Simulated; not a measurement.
# Vibrational spectrum of crystalline KBr

KBr in the cubic space group Fm3̄m, a = 6.706 Å. The phonons were computed with PBE by linear response on a 4 × 4 × 4 mesh of wavevectors, at the computed lattice constants.

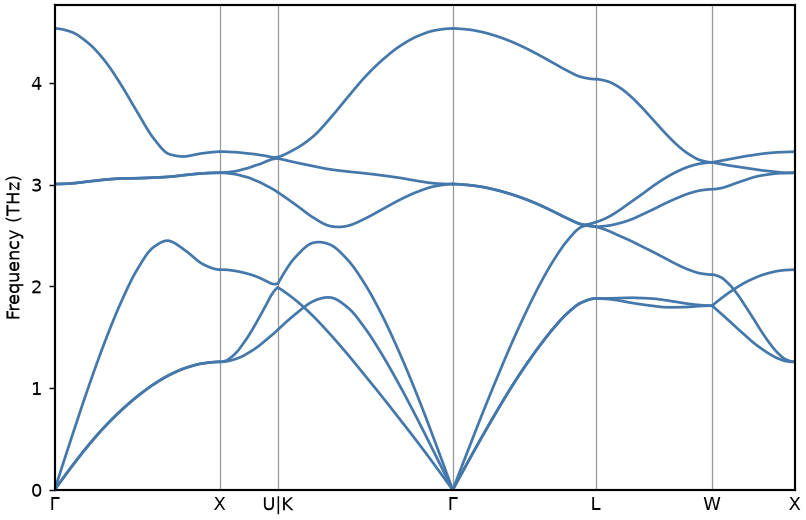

The primitive cell holds two atoms, which makes six branches: three acoustic ones and three optical ones. The highest frequency on these lines is 4.54 THz, at Γ. Along Γ–X, for example, the two lowest branches coincide: they are the transverse acoustic pair, which reaches 1.26 THz at X. The zero-point energy comes to 15.3 meV per atom. The LO–TO splitting is included. It puts the highest mode at Γ, approached from X, at 4.54 THz; without it all modes there would lie at 3.01 THz or below.

| point | frequencies (THz) |
| --- | --- |
| Γ | 0.00 (3×), 3.01 (2×), 4.54 |
| X | 1.26 (2×), 2.16, 3.12 (2×), 3.32 |
| U, K | 1.57, 1.99, 2.03, 2.93, 3.26, 3.27 |
| L | 1.88 (2×), 2.59 (2×), 2.63, 4.04 |
| W | 1.81 (2×), 2.12, 2.96, 3.22 (2×) |

Run time: 87 s on 4 threads of Arm Neoverse V1, shared host (DFPT phonons, PBE, KBr, 2 atoms, k-mesh 8×8×8, cutoff 420 eV, q-mesh 4×4×4).
